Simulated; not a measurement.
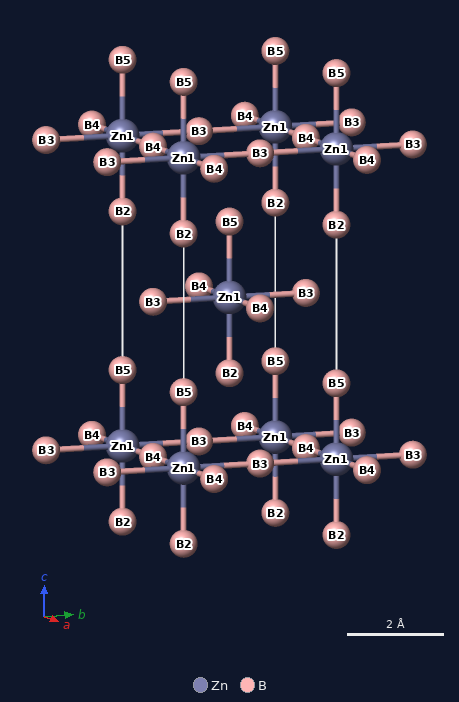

**Figure 1.** The structure as given in the input (ball-and-stick view of the cell 2 times as large as that of the calculation, set on its symmetry axes, seen slightly off an axis; bonded neighbours outside the cell are drawn too; atoms are numbered from 1 in the order of the input).

**Single-point calculation, with input and output: ZnB4**

The run: single-point calculation of ZnB4 (I4/mmm, 5 atoms in the cell). Method and program: DFT PBE, scalar-relativistic, plane waves, PAW, no spin polarisation.

The structure was made by a generator, so it may or may not be a known phase. Figures and captions count atoms from 1; the log counts them from 0 in places.

### The input
```yaml
crystal:
  lattice:
    - [-1.73127518, 1.73127518, 3.29812984]
    - [1.73127518, -1.73127518, 3.29812984]
    - [1.73127518, 1.73127518, -3.29812984]
  atoms:
    - { symbol: Zn, position: [0.0, 0.0, 0.0] }
    - { symbol: B, position: [0.75560892, 0.75560892, 0.0] }
    - { symbol: B, position: [0.5, 0.0, 0.5] }
    - { symbol: B, position: [0.0, 0.5, 0.5] }
    - { symbol: B, position: [0.24439108, 0.24439108, 0.0] }
basis:
  ecutwfc: 420
kpoints:
  mp_grid: { grid: [8, 8, 8] }
hamiltonian:
  xc: pbe
scf:
  occupations: { method: gaussian, width: 0.1 }
  lower_state_search: "off"
output:
  forces: true
  stress: true
  eigenvalues: true
```

Run on 1 thread of Arm Neoverse V2, 24 GiB of memory available, shared host.

Command:
```bash
dft run input.yaml --threads 1 --pin off --max-ram 2560MiB --backend cpu --events-out ev --progress --plain --runs-dir out
```

### Log
```
Engine: dft, aarch64-unknown-linux-gnu
Pseudopotentials: kind: paw
Pseudopotential: Zn, paw, valence charge 12, recommended cutoff 420 eV (normal), Zn.paw
Pseudopotential: B, paw, valence charge 3, recommended cutoff 420 eV (normal), B.paw
Functional definition: PBE
  parameter kappa = 0.804
  parameter beta = 0.06672455060314922
  exchange = pbe_x(kappa = kappa, mu = beta*pi^2/3)
  correlation = pbe_c(beta = beta)
Crystal: 5 atoms, lattice volume = 39.542 Å³
Basis set: ecut = 420 eV, 763 PW (Γ), exchange–correlation on 60×60×60 points (8 copies of the dense FFT grid, shifted against one another)
Bands: 17, of which v1, the nominal top of the filled ones, is band 12 counted from 1 (11 counted from 0)
Symmetry: 16 space group operations
Space group: I4/mmm (ITA 139), of the structure as read, at distance tolerance 3.4e-5 Å
k-points: 59 of 512
Non-local potential: Zn, projectors of the file, l = 0: 2, l = 1: 2, l = 2: 3, l = 3: 1
Non-local potential: B, projectors of the file, l = 0: 2, l = 1: 2, l = 2: 1
PAW form: soft (Blöchl's): semilocal exchange-correlation on the pseudo side does not see the compensation charge
PAW one-centre angular grid: Zn, 590 points (default); XC on 64 Gauss nodes
PAW one-centre angular grid: B, 110 points (default); XC on 64 Gauss nodes
Initial density: superposition of atomic densities (neutral atoms: chi_scale 0, normalization atom), corrected by the library's trained network
Initial wavefunctions: pseudopotential atomic-orbital guess
Functional: x = pbe(κ = 0.804, μ = 0.2195149727645171), c = pbe(β = 0.06672455060314922)
SCF iter   1: F=—  HF=-3924.147443 eV  |F-HF|=—  |Δ(HF+E_count)|=         —  Δρ=2.49e-2  dr2=2.28e-1  ethr=1.77e-3  ⟨swp⟩=5.1  Hψ=5071  notcnv=0
preconditioner: auto → Kerker (q_TF=auto, 2.510 Å⁻¹)  [metal: Δε(μ)=0.039 eV  Ē_g=11.979 eV  σ=0.100 eV  W_gap=0.21  n_scr=10 (ndim 8)  ℏωp=28.9 eV  f_vac=0.000  D(μ)=1.49/eV (n_scr^D=14)]
SCF iter   2: F=—  HF=-3924.096341 eV  |F-HF|=—  |Δ(HF+E_count)|=   5.11e-2  Δρ=1.08e-2  dr2=2.58e-2  ethr=9.50e-4  ⟨swp⟩=2.0  Hψ=2366  notcnv=0  defer=30
SCF iter   3: F=—  HF=-3924.081733 eV  |F-HF|=—  |Δ(HF+E_count)|=   1.46e-2  Δρ=6.81e-3  dr2=2.06e-2  ethr=1.07e-4  ⟨swp⟩=2.0  Hψ=1890  notcnv=0  defer=30
SCF iter   4: F=—  HF=-3924.075830 eV  |F-HF|=—  |Δ(HF+E_count)|=   5.90e-3  Δρ=2.22e-3  dr2=1.04e-3  ethr=8.60e-5  ⟨swp⟩=2.1  Hψ=1828  notcnv=0  defer=30
SCF iter   5: F=—  HF=-3924.076160 eV  |F-HF|=—  |Δ(HF+E_count)|=   3.30e-4  Δρ=6.70e-4  dr2=1.19e-4  ethr=4.31e-6  ⟨swp⟩=2.5  Hψ=1614  notcnv=0  defer=30
SCF iter   6: F=—  HF=-3924.076126 eV  |F-HF|=—  |Δ(HF+E_count)|=   3.38e-5  Δρ=1.44e-4  dr2=7.21e-6  ethr=4.96e-7  ⟨swp⟩=2.4  Hψ=1628  notcnv=0  defer=30
SCF iter   7: F=—  HF=-3924.076114 eV  |F-HF|=—  |Δ(HF+E_count)|=   1.22e-5  Δρ=2.94e-5  dr2=4.53e-7  ethr=3.00e-8  ⟨swp⟩=2.6  Hψ=1730  notcnv=0  defer=30
SCF iter   8: F=-3924.076114 eV  HF=-3924.076114 eV  |F-HF|=3.24e-9  |Δ(HF+E_count)|=   5.51e-8  Δρ=5.16e-6  dr2=1.02e-8  ethr=4.17e-10  ⟨swp⟩=6.3  Hψ=4294  notcnv=0
SCF 1 converged in 8 iterations: F = -3924.076114 eV  dr2 = 1.02e-8
  greatest PAW one-centre occupation: 0.985 electrons in one spin orbital (limit 2), on the Zn atom at site 0 (counted from 0), in its partial waves of l = 2
SCF converged after 8 iterations
Free energy (F): -3924.076114 eV
Harris-Foulkes:  -3924.076114 eV  (|F-HF|=3.24e-9)
Internal energy: -3924.069455 eV  (E = F + TS)
E sigma→0 (E₀):  -3924.072784 eV
Entropy (-TS):   -0.006659 eV (-1.332 meV/atom)
Fermi energy:    12.810277 eV
--- Per-component energies (eV) ---
  E_band       = 87.662608
  E_kinetic    = 325.098500
  E_local      = -1953.322774  (includes V_loc(G=0)·N_el)
  E_nonlocal   = 655.725749
  E_hartree    = 822.169585
  E_xc         = -272.645433
  E_vxc        = -213.428190  (∫ρ·V_xc dr)
  E_paw        = -2121.227511  (= ΣΔE_a)
  E_vpaw       = -370.752850  (= ΣTr[D̂ρ^β])
  E_aug_tail   = -0.000364  (compensation charges beyond the density's cutoff)
  E_ewald      = -1379.867207
  E_smearing   = -0.006659  (= −TS)
  E_closure    = -0.000000  (closes the sum)
  Σ components = -3924.076114   (vs F -3924.076114, Δ=0.00e0)
--- Forces (eV/Å), atoms counted from 1 ---
  atom   1  Zn    -0.00000000     0.00000000     0.00000000
  atom   2  B      0.00000000     0.00000000   -11.21689040
  atom   3  B      0.00000000     0.00000000     0.00000000
  atom   4  B     -0.00000000     0.00000000     0.00000000
  atom   5  B      0.00000000     0.00000000    11.21689040
  max |Σ_I F_I| component: 1.78e-15 eV/Å
--- Stress (GPa, compression-positive) ---
       79.843827      -0.000000       0.000000
       -0.000000      79.843827      -0.000000
        0.000000       0.000000     134.034920
  P = ⅓ Tr σ = 97.9075 GPa (979.075 kbar)
--- Band table (eV; the first three rows and the last of 59) ---
  k-point 0: bands = ["-3.4539", "-0.8191", "-0.2874", "0.4465", "0.4465", "0.9521", "6.1088", "7.7112", "7.7112", "10.8498", "11.1198", "11.1198", "11.4571", "12.1781", "12.7255", "13.1246", "14.5888"]
  k-point 1: bands = ["-3.1372", "-0.7960", "-0.2829", "0.3755", "0.4355", "0.8754", "6.2496", "6.6265", "7.0553", "9.4965", "9.6964", "11.4123", "12.6793", "13.5510", "13.7561", "14.3611", "14.5105"]
  k-point 2: bands = ["-2.2261", "-0.7213", "-0.2613", "0.1995", "0.4248", "0.6688", "5.0796", "5.9309", "6.2165", "8.0871", "9.4261", "9.4637", "12.3250", "15.8495", "16.1270", "16.1441", "17.2131"]
  k-point 58: bands = ["-1.3152", "-0.7106", "-0.3635", "0.3452", "0.6368", "0.6368", "0.9663", "5.6674", "5.6674", "10.1706", "10.9852", "14.2198", "15.1309", "15.1309", "15.5040", "16.6904", "16.6904"]
```

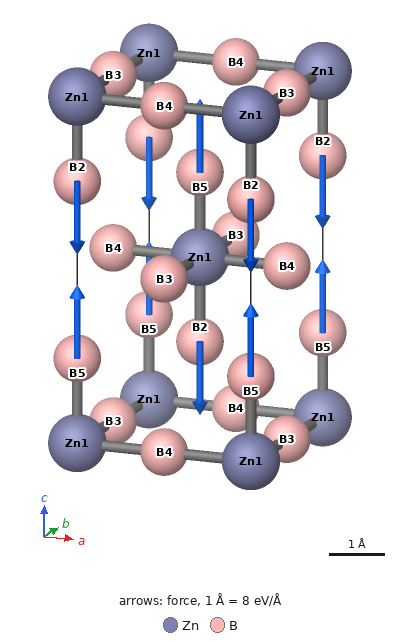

**Figure 2.** Forces on the atoms as blue arrows (ball-and-stick view of the cell 2 times as large as that of the calculation, set on its symmetry axes, seen slightly off an axis; atoms are numbered from 1 in the order of the input). The largest act on B2, B5 (11.22 eV/Å). The geometry is not a stationary point of this energy.

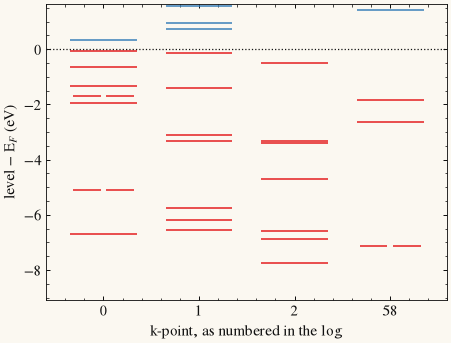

**Figure 3.** Kohn–Sham levels near the Fermi level (dotted) at the few k-points that the log prints; levels within 0.02 eV of each other stand side by side. The system is metallic on the full mesh.

### Key numbers

| quantity | value |
| --- | --- |
| outcome | converged |
| space group (tolerance 0.01 Å) | I4/mmm (139) |
| electrons treated | 24 |
| free energy | −3924.0761 eV |
| Fermi energy | 12.810 eV |
| gap on the k-point mesh | none (metallic) |
| pressure | 97.91 GPa |
| largest force (length of the vector) | 11.217 eV/Å |
| wall time | 2.3 s |
| peak memory | 0.33 GiB |

### Notes

The cell is under a pressure of 98 GPa at this level, so it is not at its equilibrium volume.
